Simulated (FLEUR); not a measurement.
**Energy of Cu along an even scaling of the cell**

System: Cu (Fm-3m, 1 atom in the cell).
Method: Kohn-Sham DFT of a periodic cell, PW91, all-electron, no spin polarisation (FLEUR MaX-R8.1 (patched build s14)).

The 5 runs differ only in the geometry, by an even scaling of the cell at fixed fractional positions. The structure derives from an entry of the Crystallography Open Database.

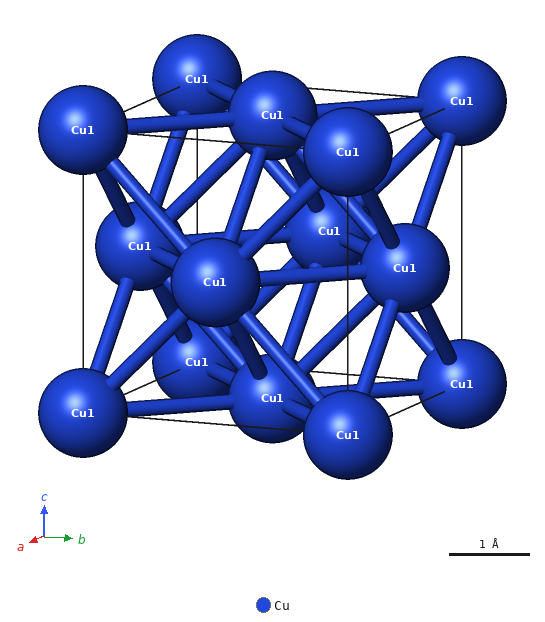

Figure 1. The structure of run 3 (ball-and-stick view of the cell 4 times as large as that of the calculation, set on its symmetry axes, seen slightly off an axis; atoms are numbered from 1 in the order of the input).

### Input of run 3
```
<?xml version="1.0" encoding="UTF-8" standalone="no"?>
<fleurInput fleurInputVersion="0.39">
   <comment>
      Cu                                                                                                  
   </comment>
   <calculationSetup>
      <cutoffs Kmax="3.93" Gmax="12.2" GmaxXC="12.2" numbands="0"/>
      <scfLoop itmax="60" minDistance="0.00001" maxIterBroyd="15" imix="Anderson" alpha="0.05" precondParam="0.0" spinf="2.0"/>
      <coreElectrons ctail="T" frcor="F" kcrel="0" coretail_lmax="0"/>
      <xcFunctional name="pw91" relativisticCorrections="F"/>
      <magnetism jspins="1"/>
      <soc l_soc="F" theta="0.0" phi="0.0" spav="F"/>
      <expertModes spex="0" secvar="F"/>
      <geometryOptimization l_f="F" forcealpha="1.0" forcemix="BFGS" epsdisp="0.00001" epsforce="0.00001"/>
      <ldaU l_linMix="F" mixParam="0.05" spinf="1.0"/>
   </calculationSetup>
   <cell>
      <bzIntegration valenceElectrons="19.0" mode="hist" fermiSmearingEnergy="0.00183747">
         <kPointListSelection listName="default-1"/>
         <!-- k-points included here -->
         <xi:include xmlns:xi="http://www.w3.org/2001/XInclude" href="kpts.xml"> </xi:include>
      </bzIntegration>
      <!-- symmetry operations included here -->
      <xi:include xmlns:xi="http://www.w3.org/2001/XInclude" href="sym.xml"> </xi:include>
      <bulkLattice scale="1.0000000000">
         <bravaisMatrix>
            <row-1>    0.0000000000000000     3.4156799702145002     3.4156799702145002</row-1>
            <row-2>    3.4156799702145002     0.0000000000000000     3.4156799702145002</row-2>
            <row-3>    3.4156799702145002     3.4156799702145002     0.0000000000000000</row-3>
         </bravaisMatrix>
      </bulkLattice>
   </cell>
   <atomSpecies>
      <species name="Copper (Cu)" element="Cu" atomicNumber="29">
         <mtSphere radius="2.19" gridPoints="741" logIncrement="0.017"/>
         <atomicCutoffs lmax="9" lnonsphr="7"/>
         <electronConfig flipSpins="F">
            <coreConfig>(1s1/2) (2s1/2) (2p1/2) (2p3/2)</coreConfig>
            <valenceConfig>(3s1/2) (3p1/2) (3p3/2) (4s1/2) (3d3/2) (3d5/2)</valenceConfig>
            <stateOccupation state="(4s1/2)" spinUp="0.500000" spinDown="0.500000"/>
         </electronConfig>
         <energyParameters s="4" p="4" d="3" f="4"/>
         <lo type="SCLO" l="0" n="3" eDeriv="0"/>
         <lo type="SCLO" l="1" n="3" eDeriv="0"/>
         <lo type="SCLO" l="1" n="3" eDeriv="1"/>
         <lo type="SCLO" l="2" n="3" eDeriv="2"/>
         <lo type="SCLO" l="3" n="4" eDeriv="2"/>
      </species>
   </atomSpecies>
   <atomGroups>
      <atomGroup species="Copper (Cu)">
         <relPos label="                   1">.0000000000 .0000000000 .0000000000</relPos>
         <force calculate="T" relaxXYZ="TTT"/>
      </atomGroup>
   </atomGroups>
   <output dos="F" band="F" slice="F">
      <checks vchk="F" cdinf="F"/>
      <bandDOS minEnergy="-.5*Htr" maxEnergy="0.5*Htr" sigma="0.015" storeEVData="T"/>
      <vacuumDOS vacdos="F" integ="F" star="F" nstars="0" locx1="0.0" locy1="0.0" locx2="0.0" locy2="0.0" nstm="0" tworkf="0.0"/>
      <unfoldingBand unfoldBand="F" supercellX="1" supercellY="1" supercellZ="1"/>
      <plotting iplot="0" polar="F">
         <plot TwoD="T" vec1="  1.0  0.0  0.0" vec2="  0.0  1.0  0.0" vec3="  0.0  0.0  1.0" zero="  0.0  0.0  0.0" file="plot"/>
      </plotting>
      <chargeDensitySlicing numkpt="0" minEigenval="0.0" maxEigenval="0.0" nnne="0" pallst="F"/>
      <specialOutput eonly="F"/>
      <magneticCircularDichroism mcd="F" energyLo="-10.0" energyUp="0.0"/>
   </output>
  <!-- We include the file relax.xml here to enable relaxations (see documentation) -->
  <xi:include xmlns:xi="http://www.w3.org/2001/XInclude" href="relax.xml"> <xi:fallback/> </xi:include>
</fleurInput>
```

Command:
```bash
inpgen -f crystal.txt -profile fastHighL; fleur
```

Lattice vectors (Å) and fractional positions of run 3:
```
   0.000000    1.807500    1.807500
   1.807500    0.000000    1.807500
   1.807500    1.807500    0.000000
Cu  0.000000  0.000000  0.000000
```

Run 2 has the same physical settings and fractional positions; its lattice vectors (Å) are:
```
   0.000000    1.783071    1.783071
   1.783071    0.000000    1.783071
   1.783071    1.783071    0.000000
```

### Results, with one run withheld

| run | volume per atom (Å³) | free energy per atom, from the lowest run given (meV) |
| --- | --- | --- |
| 1 | 11.102 | 26.77 |
| 2 | 11.338 | ? |
| 3 | 11.810 | 0.00 |
| 4 | 12.283 | 5.60 |
| 5 | 12.519 | 13.53 |

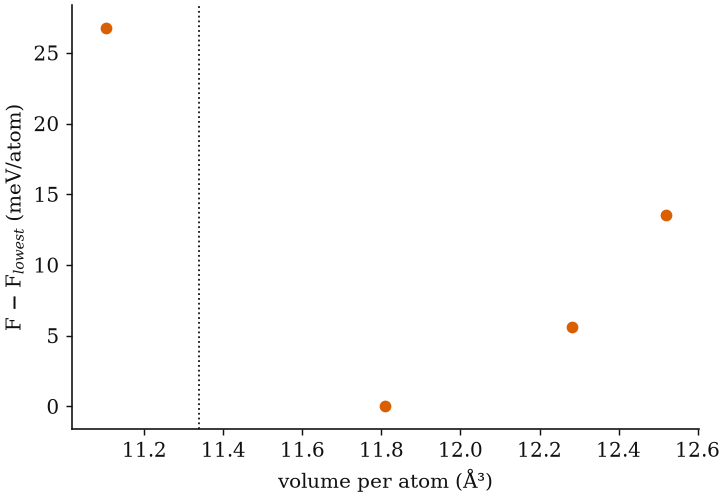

Figure 2. Free energy per atom of the runs given; the dotted line marks run 2.

Fit the runs given and predict run 2.

A quadratic polynomial in V^(−2/3) (the Birch–Murnaghan form), fitted to the 4 runs given, misses them by at most 0.22 meV per atom. With x = V^(−2/3) − 0.19177 Å⁻², it reads F = −0.14418 − 106.24 x + 3.3143e+05 x² (meV per atom). At run 2 it gives 12.63 meV per atom, and the run itself gives 12.34. The fit has its minimum at 11.893 Å³ per atom, where V d²F/dV² gives 146 GPa: the bulk modulus at this level, since symmetry fixes the shape and the positions.

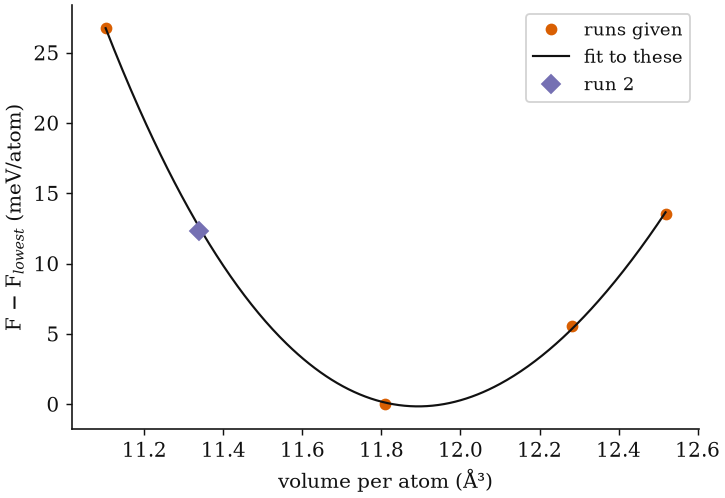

Figure 3. The fit and the withheld run.

### Output (run 2)
```
Welcome to FLEUR        (www.flapw.de)
      MaX-Release 8.1          (www.max-centre.eu)

 ========== k-point set info ==========
 Selected k-point list: default-1
 k-point list type: mesh
 13 x 13 x 13
 Number of k points: 84

 ------------Calculation Setup---------------------------
 Number of OMP-threads    :            1
 Number of basis functions:          119
 Approximate size of matrices (H+S) per k-point:         0.000 GB
 --------------------------------------------------------

 Iteration:     1   Distance:      36.90841244 me/bohr^3

 Iteration:     2   Distance:      27.41027059 me/bohr^3

 Iteration:     3   Distance:       8.12771655 me/bohr^3

 Iteration:     4   Distance:      11.46038282 me/bohr^3

 Iteration:     5   Distance:       1.32924415 me/bohr^3

 Iteration:     6   Distance:       2.60052764 me/bohr^3

 Iteration:     7   Distance:       0.24852097 me/bohr^3

 Iteration:     8   Distance:       0.11889737 me/bohr^3

 Iteration:     9   Distance:       0.01755942 me/bohr^3

 Iteration:    10   Distance:       0.00771893 me/bohr^3

 Iteration:    11   Distance:       0.00038366 me/bohr^3

 Iteration:    12   Distance:       0.00022115 me/bohr^3

 Iteration:    13   Distance:       0.00001816 me/bohr^3

 Iteration:    14   Distance:       0.00000702 me/bohr^3

 ********************************************************************
 Run finished successfully
 Stop message:
   all done
 ********************************************************************
```

Time and hardware: 5 timed runs behind this (PW91 equation of state) took 4.8 to 6.1 s of wall time each (median 5 s), on one thread of Intel Xeon 6975P-C (Granite Rapids). The hosts were shared, so the times are rough.
